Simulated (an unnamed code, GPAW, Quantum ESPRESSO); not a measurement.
# AgI: valence-band photoemission, part 5 of 7

Wanted: projected DOS of AgI, weighted into photoemission and X-ray emission spectra, at several levels of theory.

unnamed code, Quantum ESPRESSO 7.5 and GPAW 26.7.0; DFT, PBE, plane-wave PAW, default files, scalar-relativistic (the session's first sound run).

So far, pressure (GPa): step 2 (the base run, PBE) 1.83; step 3 (with spin–orbit coupling, PBE spin-orbit) 1.84; step 4 (another volume, PBE) 0.573; step 5 (Quantum ESPRESSO: self-consistent run) 1.37.

The database entry behind the starting cell is an old determination (1935), so it need not match the best structure at ambient conditions.

**7. Projected DOS and spectra**

Level of this step: DFT, PBE, plane waves, ultrasoft GBRV pseudopotentials, scalar-relativistic (Quantum ESPRESSO).

projwfc.x splits the states by atom and shell, which the spectra need, since each shell has its own cross section.

The input, projwfc.in:

```
&projwfc
  prefix = 'pes'
  outdir = './tmp'
  filpdos = 'pes'
  ngauss = 0
  degauss = 0.00735
  DeltaE = 0.05
  Emin = -22.05
  Emax = 17.95
/
```

The run is started by

```console
OMP_NUM_THREADS=1 mpirun -n 4 projwfc.x -nk 4 -in projwfc.in > projwfc.out
```

What it wrote:

```text
[banner, memory and clock lines left out]
Program PROJWFC v.7.5 starts

          URL

     ./tmp/pes.save/

     IMPORTANT: XC functional enforced from input :
     Exchange-correlation= PBE
                           (   1   4   3   4   0   0   0)
     Any further DFT definition will be discarded
     Please, verify this is what you really want

     G-vector sticks info

     Check: negative core charge=   -0.000003

     Gaussian broadening (read from input): ngauss,degauss=   0    0.007350

     Calling projwave ....

  Problem Sizes
  natomwfc =           34
  nbnd     =           38
  nkstot   =           76
  npwx     =         3976
  nkb      =           72

     Atomic states used for projection
     (read from pseudopotential files):

     state #   1: atom   1 (I  ), wfc  1 (l=0 m= 1)
     state #   2: atom   1 (I  ), wfc  2 (l=1 m= 1)
     state #   3: atom   1 (I  ), wfc  2 (l=1 m= 2)
     state #   4: atom   1 (I  ), wfc  2 (l=1 m= 3)
     state #   5: atom   2 (I  ), wfc  1 (l=0 m= 1)
     state #   6: atom   2 (I  ), wfc  2 (l=1 m= 1)
     state #   7: atom   2 (I  ), wfc  2 (l=1 m= 2)
     state #   8: atom   2 (I  ), wfc  2 (l=1 m= 3)
     state #   9: atom   3 (Ag ), wfc  1 (l=0 m= 1)
     state #  10: atom   3 (Ag ), wfc  2 (l=1 m= 1)
     state #  11: atom   3 (Ag ), wfc  2 (l=1 m= 2)
     state #  12: atom   3 (Ag ), wfc  2 (l=1 m= 3)
     state #  13: atom   3 (Ag ), wfc  3 (l=2 m= 1)
     state #  14: atom   3 (Ag ), wfc  3 (l=2 m= 2)
     state #  15: atom   3 (Ag ), wfc  3 (l=2 m= 3)
     state #  16: atom   3 (Ag ), wfc  3 (l=2 m= 4)
     state #  17: atom   3 (Ag ), wfc  3 (l=2 m= 5)
     state #  18: atom   3 (Ag ), wfc  4 (l=0 m= 1)
     state #  19: atom   3 (Ag ), wfc  5 (l=1 m= 1)
     state #  20: atom   3 (Ag ), wfc  5 (l=1 m= 2)
     state #  21: atom   3 (Ag ), wfc  5 (l=1 m= 3)
     state #  22: atom   4 (Ag ), wfc  1 (l=0 m= 1)
     state #  23: atom   4 (Ag ), wfc  2 (l=1 m= 1)
     state #  24: atom   4 (Ag ), wfc  2 (l=1 m= 2)
     state #  25: atom   4 (Ag ), wfc  2 (l=1 m= 3)
     state #  26: atom   4 (Ag ), wfc  3 (l=2 m= 1)
     state #  27: atom   4 (Ag ), wfc  3 (l=2 m= 2)
     state #  28: atom   4 (Ag ), wfc  3 (l=2 m= 3)
     state #  29: atom   4 (Ag ), wfc  3 (l=2 m= 4)
     state #  30: atom   4 (Ag ), wfc  3 (l=2 m= 5)
     state #  31: atom   4 (Ag ), wfc  4 (l=0 m= 1)
     state #  32: atom   4 (Ag ), wfc  5 (l=1 m= 1)
     state #  33: atom   4 (Ag ), wfc  5 (l=1 m= 2)
     state #  34: atom   4 (Ag ), wfc  5 (l=1 m= 3)

 k =   0.0000000000  0.0000000000  0.0000000000
==== e(   1) =   -85.01274 eV ====
     psi = 0.500*[#   9]+0.500*[#  22]
    |psi|^2 = 1.000
==== e(   2) =   -85.01272 eV ====
     psi = 0.498*[#   9]+0.498*[#  22]+0.002*[#   2]+0.002*[#   6]
    |psi|^2 = 1.000
==== e(   3) =   -48.52441 eV ====
     psi = 0.499*[#  10]+0.499*[#  23]
    |psi|^2 = 1.000
==== e(   4) =   -48.52390 eV ====
     psi = 0.499*[#  10]+0.499*[#  23]
    |psi|^2 = 1.000
==== e(   5) =   -48.51739 eV ====
     psi = 0.250*[#  11]+0.250*[#  12]+0.250*[#  24]+0.250*[#  25]
    |psi|^2 = 1.000
==== e(   6) =   -48.51739 eV ====
     psi = 0.250*[#  11]+0.250*[#  12]+0.250*[#  24]+0.250*[#  25]
    |psi|^2 = 1.000
==== e(   7) =   -48.51720 eV ====
     psi = 0.249*[#  11]+0.249*[#  12]+0.249*[#  24]+0.249*[#  25]
    |psi|^2 = 1.000
==== e(   8) =   -48.51720 eV ====
     psi = 0.249*[#  11]+0.249*[#  12]+0.249*[#  24]+0.249*[#  25]
    |psi|^2 = 1.000
==== e(   9) =    -7.22268 eV ====
     psi = 0.397*[#   1]+0.397*[#   5]+0.102*[#  18]+0.102*[#  31]
    |psi|^2 = 0.999
==== e(  10) =    -6.92822 eV ====
     psi = 0.397*[#   1]+0.397*[#   5]+0.068*[#  19]+0.068*[#  32]+0.022*[#  18]
          +0.022*[#  31]+0.011*[#  13]+0.011*[#  26]+0.001*[#   2]+0.001*[#   6]

    |psi|^2 = 0.999
==== e(  11) =     1.33849 eV ====
     psi = 0.341*[#  13]+0.341*[#  26]+0.156*[#   2]+0.156*[#   6]+0.003*[#  19]
          +0.003*[#  32]
    |psi|^2 = 0.999
==== e(  12) =     1.40671 eV ====
     psi = 0.323*[#   2]+0.323*[#   6]+0.105*[#  18]+0.105*[#  31]+0.069*[#  19]
          +0.069*[#  32]
    |psi|^2 = 0.996
==== e(  13) =     1.41458 eV ====
     psi = 0.113*[#  16]+0.113*[#  17]+0.113*[#  29]+0.113*[#  30]+0.077*[#   3]
          +0.077*[#   4]+0.077*[#   7]+0.077*[#   8]+0.059*[#  14]+0.059*[#  15]
          +0.059*[#  27]+0.059*[#  28]
    |psi|^2 = 0.999
==== e(  14) =     1.41458 eV ====
     psi = 0.113*[#  16]+0.113*[#  17]+0.113*[#  29]+0.113*[#  30]+0.077*[#   3]
          +0.077*[#   4]+0.077*[#   7]+0.077*[#   8]+0.059*[#  14]+0.059*[#  15]
          +0.059*[#  27]+0.059*[#  28]
    |psi|^2 = 0.999
==== e(  15) =     1.57749 eV ====
     psi = 0.160*[#  16]+0.160*[#  17]+0.160*[#  29]+0.160*[#  30]+0.074*[#   3]
          +0.074*[#   4]+0.074*[#   7]+0.074*[#   8]+0.011*[#  14]+0.011*[#  15]
          +0.011*[#  27]+0.011*[#  28]+0.004*[#  20]+0.004*[#  21]+0.004*[#  33]
          +0.004*[#  34]
    |psi|^2 = 0.999
==== e(  16) =     1.57749 eV ====
     psi = 0.160*[#  16]+0.160*[#  17]+0.160*[#  29]+0.160*[#  30]+0.074*[#   3]
          +0.074*[#   4]+0.074*[#   7]+0.074*[#   8]+0.011*[#  14]+0.011*[#  15]
          +0.011*[#  27]+0.011*[#  28]+0.004*[#  20]+0.004*[#  21]+0.004*[#  33]
          +0.004*[#  34]
    |psi|^2 = 0.999
[...]
psi = 0.162*[#  14]+0.162*[#  15]+0.162*[#  27]+0.162*[#  28]+0.086*[#  16]
          +0.086*[#  17]+0.086*[#  29]+0.086*[#  30]
[...]
psi = 0.162*[#  14]+0.162*[#  15]+0.162*[#  27]+0.162*[#  28]+0.086*[#  16]
          +0.086*[#  17]+0.086*[#  29]+0.086*[#  30]
[...]
psi = 0.235*[#  14]+0.235*[#  15]+0.235*[#  27]+0.235*[#  28]+0.014*[#  16]
          +0.014*[#  17]+0.014*[#  29]+0.014*[#  30]
[...]
psi = 0.235*[#  14]+0.235*[#  15]+0.235*[#  27]+0.235*[#  28]+0.014*[#  16]
          +0.014*[#  17]+0.014*[#  29]+0.014*[#  30]
[...]
psi = 0.483*[#  13]+0.483*[#  26]+0.010*[#  19]+0.010*[#  32]+0.004*[#   1]
          +0.004*[#   5]+0.002*[#  18]+0.002*[#  31]
[...]
psi = 0.154*[#   3]+0.154*[#   4]+0.154*[#   7]+0.154*[#   8]+0.074*[#  16]
          +0.074*[#  17]+0.074*[#  29]+0.074*[#  30]+0.018*[#  20]+0.018*[#  21]
          +0.018*[#  33]+0.018*[#  34]+0.003*[#  14]+0.003*[#  15]+0.003*[#  27]
          +0.003*[#  28]
[...]
psi = 0.154*[#   3]+0.154*[#   4]+0.154*[#   7]+0.154*[#   8]+0.074*[#  16]
          +0.074*[#  17]+0.074*[#  29]+0.074*[#  30]+0.018*[#  20]+0.018*[#  21]
          +0.018*[#  33]+0.018*[#  34]+0.003*[#  14]+0.003*[#  15]+0.003*[#  27]
          +0.003*[#  28]
[...]
+0.063*[#  27]+0.063*[#  28]
[...]
+0.002*[#  33]+0.002*[#  34]
[...]
+0.001*[#   2]+0.001*[#   6]
[...]
+0.002*[#  18]+0.002*[#  31]+0.002*[#   2]+0.002*[#   6]
[...]
+0.003*[#   1]+0.003*[#   5]+0.002*[#   2]+0.002*[#   6]
[...]
+0.001*[#  28]+0.001*[#  32]
[...]
+0.002*[#   7]+0.002*[#   8]+0.001*[#  18]+0.001*[#  31]
[...]
+0.004*[#   1]+0.004*[#   5]+0.004*[#  19]+0.004*[#  32]
[...]
+0.003*[#  33]+0.003*[#  34]+0.002*[#  13]+0.002*[#  26]
[...]
k =   0.0000000000  0.0962250449  0.1017287234
[...]
psi = 0.498*[#   9]+0.498*[#  22]
[...]
psi = 0.499*[#  10]+0.499*[#  23]
[...]
+0.003*[#  33]+0.003*[#  34]+0.001*[#   2]+0.001*[#   6]
[...]
+0.001*[#  20]+0.001*[#  21]+0.001*[#  33]+0.001*[#  34]
[...]
+0.003*[#  33]+0.003*[#  34]+0.001*[#  19]+0.001*[#  32]
[...]
+0.001*[#   2]+0.001*[#   6]+0.001*[#  18]+0.001*[#  31]
[...]
+0.006*[#  14]+0.006*[#  15]+0.006*[#  27]+0.006*[#  28]
[...]
+0.003*[#   1]+0.003*[#   5]+0.002*[#   2]+0.002*[#   6]
[...]
+0.002*[#  33]+0.002*[#  34]
[...]
+0.001*[#  29]+0.001*[#  30]
[...]
+0.001*[#   3]+0.001*[#   4]+0.001*[#   7]+0.001*[#   8]
[...]
k =   0.0000000000  0.0962250449  0.2034574468
[...]
+0.002*[#  13]+0.002*[#  26]
[...]
+0.003*[#  33]+0.003*[#  34]
[...]
+0.002*[#  33]+0.002*[#  34]+0.001*[#  19]+0.001*[#  32]
[...]
k =   0.0000000000  0.0962250449 -0.3051861702
[...]
k =   0.0000000000  0.1924500897  0.0000000000
[...]
+0.005*[#  14]+0.005*[#  15]+0.005*[#  27]+0.005*[#  28]
[...]
+0.002*[#  20]+0.002*[#  21]+0.002*[#  33]+0.002*[#  34]
[...]
k =   0.0000000000  0.1924500897  0.1017287234
[...]
+0.005*[#   8]+0.002*[#  13]+0.002*[#  26]
[...]
+0.022*[#   4]+0.022*[#   7]+0.022*[#   8]
[...]
k =   0.0000000000  0.1924500897  0.2034574468
[...]
+0.002*[#  13]+0.002*[#  26]
[...]
+0.007*[#  13]+0.007*[#  26]
[...]
+0.092*[#  17]+0.092*[#  29]+0.092*[#  30]
[...]
+0.001*[#  18]+0.001*[#  31]
[...]
+0.053*[#  17]+0.053*[#  29]+0.053*[#  30]
[...]
+0.004*[#   7]+0.004*[#   8]
[...]
psi = 0.103*[#   3]+0.103*[#   4]+0.103*[#   7]+0.1
[... cut ...]
   5]+0.045*[#  20]
[...]
+0.001*[#  13]+0.001*[#  26]
[...]
k =   0.2500000000  0.5292377468  0.0000000000
[...]
psi = 0.497*[#   9]+0.497*[#  22]
[...]
psi = 0.497*[#   9]+0.497*[#  22]
[...]
psi = 0.499*[#  10]+0.499*[#  23]
[...]
psi = 0.499*[#  10]+0.499*[#  23]
[...]
psi = 0.250*[#  11]+0.250*[#  12]+0.250*[#  24]+0.250*[#  25]
[...]
psi = 0.250*[#  11]+0.250*[#  12]+0.250*[#  24]+0.250*[#  25]
[...]
psi = 0.250*[#  11]+0.250*[#  12]+0.250*[#  24]+0.250*[#  25]
[...]
psi = 0.249*[#  11]+0.249*[#  12]+0.249*[#  24]+0.249*[#  25]
[...]
+0.003*[#  13]+0.003*[#  26]
[...]
+0.002*[#  34]
[...]
+0.005*[#   8]+0.001*[#   2]+0.001*[#   6]
[...]
+0.001*[#  33]+0.001*[#  34]
[...]
+0.002*[#  32]
[...]
+0.001*[#  32]
[...]
+0.003*[#  32]
[...]
+0.016*[#  33]+0.016*[#  34]+0.003*[#  18]+0.003*[#  31]
[...]
+0.001*[#  31]
[...]
+0.006*[#  19]+0.006*[#  32]+0.002*[#  18]+0.002*[#  31]
[...]
+0.009*[#  32]
[...]
+0.001*[#   5]+0.001*[#   9]+0.001*[#  22]
[...]
+0.008*[#  31]+0.004*[#  13]+0.004*[#  26]
[...]
+0.003*[#  31]+0.002*[#   1]+0.002*[#   5]
[...]
+0.002*[#   6]
[...]
+0.002*[#   6]
[...]
+0.010*[#   7]+0.010*[#   8]+0.005*[#  18]+0.005*[#  31]
[...]
+0.002*[#   2]+0.002*[#   6]
[...]
psi = 0.018*[#  19]+0.018*[#  32]+0.013*[#  20]+0.013*[#  21]+0.013*[#  33]
[...]
+0.005*[#   2]+0.005*[#   6]+0.003*[#  18]+0.003*[#  31]
[...]
k =   0.2500000000  0.5292377468  0.1017287234
[...]
psi = 0.497*[#   9]+0.497*[#  22]
[...]
psi = 0.497*[#   9]+0.497*[#  22]
[...]
psi = 0.499*[#  10]+0.499*[#  23]
[...]
psi = 0.499*[#  10]+0.499*[#  23]
[...]
psi = 0.250*[#  11]+0.250*[#  12]+0.250*[#  24]+0.250*[#  25]
[...]
psi = 0.250*[#  11]+0.250*[#  12]+0.250*[#  24]+0.250*[#  25]
[...]
psi = 0.250*[#  11]+0.250*[#  12]+0.250*[#  24]+0.250*[#  25]
    |psi|^2 = 1.000
==== e(   8) =   -48.51716 eV ====
     psi = 0.249*[#  11]+0.249*[#  12]+0.249*[#  24]+0.249*[#  25]
    |psi|^2 = 1.000
==== e(   9) =    -6.88948 eV ====
     psi = 0.391*[#   1]+0.391*[#   5]+0.036*[#  20]+0.036*[#  21]+0.036*[#  33]
[...]
|psi|^2 = 0.999
==== e(  10) =    -6.84455 eV ====
     psi = 0.392*[#   1]+0.392*[#   5]+0.034*[#  20]+0.034*[#  21]+0.034*[#  33]
[...]
|psi|^2 = 1.000
==== e(  11) =     1.38235 eV ====
     psi = 0.104*[#  14]+0.104*[#  15]+0.104*[#  27]+0.104*[#  28]+0.086*[#   3]
[...]
+0.007*[#  33]+0.007*[#  34]+0.005*[#  19]+0.005*[#  32]
    |psi|^2 = 0.999
==== e(  12) =     1.47787 eV ====
     psi = 0.104*[#   2]+0.104*[#   6]+0.082*[#  13]+0.082*[#  26]+0.059*[#   3]
[...]
+0.029*[#  17]+0.029*[#  29]+0.029*[#  30]+0.008*[#  20]+0.008*[#  21]
          +0.008*[#  33]+0.008*[#  34]+0.006*[#  19]+0.006*[#  32]
    |psi|^2 = 0.998
==== e(  13) =     1.54198 eV ====
     psi = 0.131*[#   2]+0.131*[#   6]+0.062*[#  13]+0.062*[#  26]+0.049*[#   3]
          +0.049*[#   4]+0.049*[#   7]+0.049*[#   8]+0.047*[#  18]+0.047*[#  31]
          +0.038*[#  16]+0.038*[#  17]+0.038*[#  29]+0.038*[#  30]+0.031*[#  14]
          +0.031*[#  15]+0.031*[#  27]+0.031*[#  28]+0.009*[#  19]+0.009*[#  32]
          +0.007*[#  20]+0.007*[#  21]+0.007*[#  33]+0.007*[#  34]
    |psi|^2 = 0.998
==== e(  14) =     1.68723 eV ====
     psi = 0.115*[#  13]+0.115*[#  26]+0.078*[#   3]+0.078*[#   4]+0.078*[#   7]
          +0.078*[#   8]+0.050*[#   2]+0.050*[#   6]+0.034*[#  14]+0.034*[#  15]
          +0.034*[#  27]+0.034*[#  28]+0.024*[#  16]+0.024*[#  17]+0.024*[#  29]
          +0.024*[#  30]+0.024*[#  18]+0.024*[#  31]+0.014*[#  20]+0.014*[#  21]
          +0.014*[#  33]+0.014*[#  34]+0.008*[#  19]+0.008*[#  32]
    |psi|^2 = 0.998
==== e(  15) =     1.77694 eV ====
     psi = 0.105*[#  13]+0.105*[#  26]+0.088*[#   3]+0.088*[#   4]+0.088*[#   7]
          +0.088*[#   8]+0.048*[#  18]+0.048*[#  31]+0.041*[#   2]+0.041*[#   6]
          +0.032*[#  14]+0.032*[#  1
```

Numbers from this step:

* gap from the DOS mesh: 1.375 eV
* share of occupied states in no projected shell: 0.0024 of the occupied states in the window

This run's widths, added to any smearing of the DOS itself: Gaussian 0.35 eV, Lorentzian 0.05 eV plus 0.03 an eV of depth. Intensity against binding energy, zero at the valence-band maximum; values in % of the maximum within 13 eV:

```
binding energy (eV)  21.2 eV   60 eV  100 eV  1486.7 eV  8047.8 eV
                 -1    0.319   0.225   0.309      0.269      0.401
                  0     3.58    1.74    3.19       2.52       5.13
                  1     30.5    15.4    27.5       21.9       43.3
                  2     20.1    14.3    19.4       17.0       24.6
                  3     99.1    99.1    99.2       99.1       78.6
                  4     83.4    58.2    78.8       69.1       99.3
                  5     2.97    2.05    2.85       2.47       3.71
                  6    0.695   0.517   0.696      0.610      0.898
                  7    0.327   0.251   0.357      0.304      0.508
                  8    0.193   0.152   0.249      0.200      0.425
                  9    0.128   0.106   0.229      0.165      0.489
                 10   0.0912  0.0857   0.297      0.185      0.785
                 11   0.0684  0.0964   0.656      0.357       2.00
                 12        -   0.478    5.88       2.99       19.1
                 13        -   0.455    6.11       3.08       19.9
                 14        -  0.0702   0.634      0.332       2.00
```

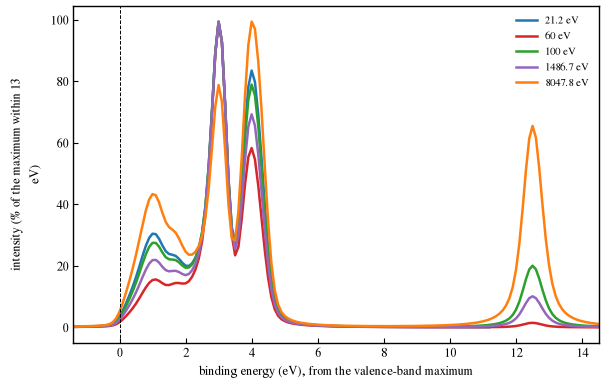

Intensity, plotted against binding energy.

Spectra as before, but with a recipe of its own (widths, and in some runs the light), which changes peak heights and what is resolved: Gaussian 0.35 eV, Lorentzian 0.05 eV plus 0.03 times the binding energy, unpolarised light, analyser at 45°, Fermi edge at 300 K; some photon energies differ too.

(Continued in part 6 of 7.)

[Logs are printed without paths, hosts, clocks, repeated set-up lines and the standing remarks that a program may print on its own settings, such as how far it seeks lower states.]

[Hosts, paths, dates, database ids (printed as entryN), source tags and the programs' standing remarks are cut or masked in the printed files.]

[Maps of the electrostatic potential energy from the unnamed code leave out the sawtooth potential of an applied field or a dipole correction, so their vacuum need not be flat; work functions include it.]

[Peak lists hold at most the 14 tallest peaks of each spectrum; further lines can be left out.]
